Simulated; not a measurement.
# Heat capacity of AlP from its phonons

AlP (space group F4̄3m, No. 216), a = 5.427 Å. The phonons behind the curve were computed with LDA from force constants that density-functional perturbation theory gave on 4 × 4 × 4 wavevectors (a plane-wave cutoff of 490 eV and 8 × 8 × 8 k-points).

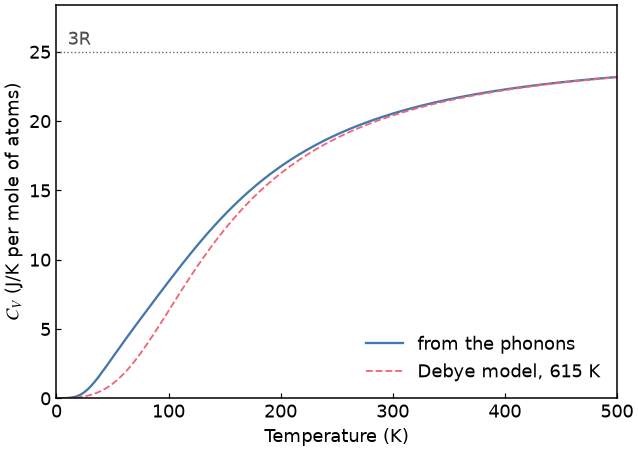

At 300 K the heat capacity is 20.5 J/K per mole of atoms, 82 % of the classical 3R = 24.9. Half of 3R is reached at 141 K and 90 % at 415 K. The highest phonon frequency is 494 cm⁻¹, which corresponds to 711 K: far below that temperature the stiffest modes are hardly excited. The dashed line is a Debye model with 615 K, taken from the second moment of the spectrum. It departs most near 75 K, where it is 2.5 J/K lower than the sum over the computed modes. The calculation is harmonic and at constant volume, so a measured heat capacity at constant pressure lies somewhat higher at high temperature.

Measured cost: 1.9 min on 2 threads of Arm Neoverse N1, shared host (DFPT phonons, LDA, AlP, 2 atoms, k-mesh 8×8×8, cutoff 489.8 eV, q-mesh 4×4×4).
